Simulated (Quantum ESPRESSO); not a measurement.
Consider SiC (Moissanite), space group P6_3mc.

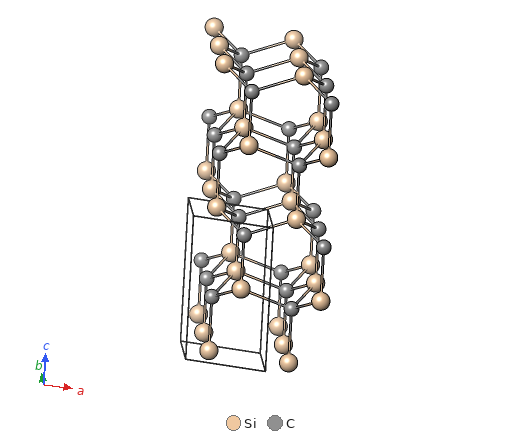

The structure (silicon light orange, carbon grey). 2×3×2 cells are drawn. Some periodic images of atoms are drawn too.

```
CELL_PARAMETERS angstrom
3.05401 0.00000 0.00000
-1.52701 2.64485 0.00000
0.00000 0.00000 5.01218
ATOMIC_POSITIONS crystal
Si 0.33333 0.66667 0.00460
Si 0.66667 0.33333 0.50460
C 0.33333 0.66667 0.38040
C 0.66667 0.33333 0.88040
```

Computed with Quantum ESPRESSO 7.5: DFT LDA, scalar-relativistic, plane waves, PseudoDojo norm-conserving pseudopotentials. Settings: cutoff 90 Ry, 9×9×6 k-mesh, fixed occupations, response threshold 1.00e-18, field response on, q point (0, 0, 0).

Question: What does the calculation give for the Born charge (rows field, columns displacement), before the sum rule?

Neutrality makes the Born charges add up to zero, which they do to 0.02 e. The most electronegative element, C, alone carries negative charge. Symmetry leaves 2 kinds of site among the 4 atoms, and equivalent atoms share their principal values. Mean Born charge (rows field, columns displacement), before the sum rule: Si1 2.75, C3 -2.76 e.

Born charge (rows field, columns displacement), before the sum rule (e), principal values of the symmetric part by kind of site:

```tsv
atom	atoms with these values	low	middle	high	mean
Si1	2	2.68	2.68	2.88	2.75
C3	2	-2.88	-2.69	-2.69	-2.76
```

In full for Si1:

```
2.68 0.00 0.00
0.00 2.68 0.00
0.00 0.00 2.88
```

Measured cost of this study's runs, whether or not they are used above (LDA, SiC, 4 atoms, k-mesh 9×9×6, cutoff 90 Ry), all on 4 MPI ranks of Arm Neoverse V1, shared host:

| program | run | wall time |
| --- | --- | --- |
| Quantum ESPRESSO's pw.x | SCF | 14 s |
| Quantum ESPRESSO's ph.x | phonons by linear response | 4.4 min |

Each time is that of one step. Some steps read the files of earlier runs, which need not all be listed here.

[Host names and launcher messages were left out of these logs when they were recorded.]

[Logs are printed without paths, hosts, clocks, repeated set-up lines and the standing remarks that a program may print on its own settings, such as how far it seeks lower states.]

[Hosts, paths, dates, database ids (printed as entryN), source tags and the programs' standing remarks are cut or masked in the printed files.]
